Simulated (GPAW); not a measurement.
# X-ray absorption near the Li K edge of Li₂O

Li₂O (space group Fm3̄m, No. 225); a = 4.610 Å. The nearest neighbours of the Li atom in question are four O at 2.00 Å and six Li at 2.30 Å. GPAW gave the spectrum, with LDA and dipole transitions into the empty bands. One of the 18 atoms of the repeated cell carries a full core hole. Each line is drawn as a Gaussian of 0.9 eV full width that widens to 3.5 eV at 25 eV.

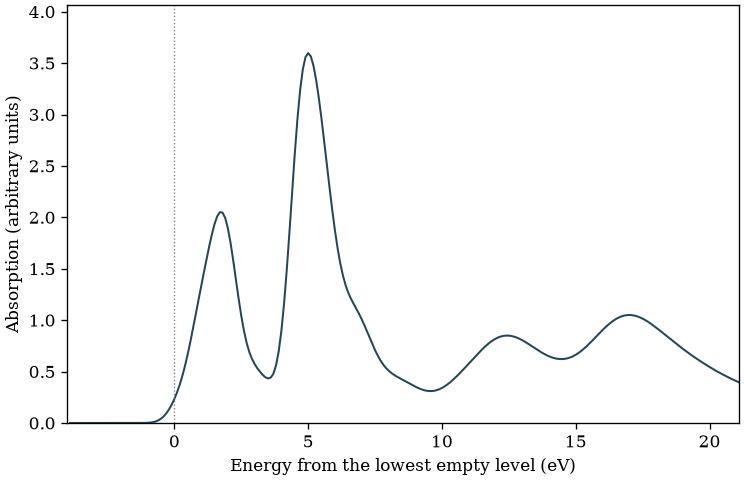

A K edge shows transitions from the 1s level into empty p states on the absorbing atom. The curve peaks 5.0 eV above the lowest empty level; further maxima stand at 1.7 eV, 12.4 eV and 17.0 eV. The cell is small for a core hole: its images are 5.6 Å away. At the upper end the intensity may be too low, as the partial waves used there are incomplete.

Unless a measurement is named, the values are calculated.

Run times and hardware (GPAW, LDA, Li2O, cutoff 500 eV), all on 4 MPI ranks of Arm Neoverse V1, shared host:

| run | atoms | k-mesh | spectrum's k-mesh | empty bands | core hole | wall time |
| --- | --- | --- | --- | --- | --- | --- |
| SCF | 3 | 9×9×9 | – | – | – | 3.8 s |
| core-level spectrum | 18 | 4×3×4 | 5×5×5 | 90 | FCH | 93 s |
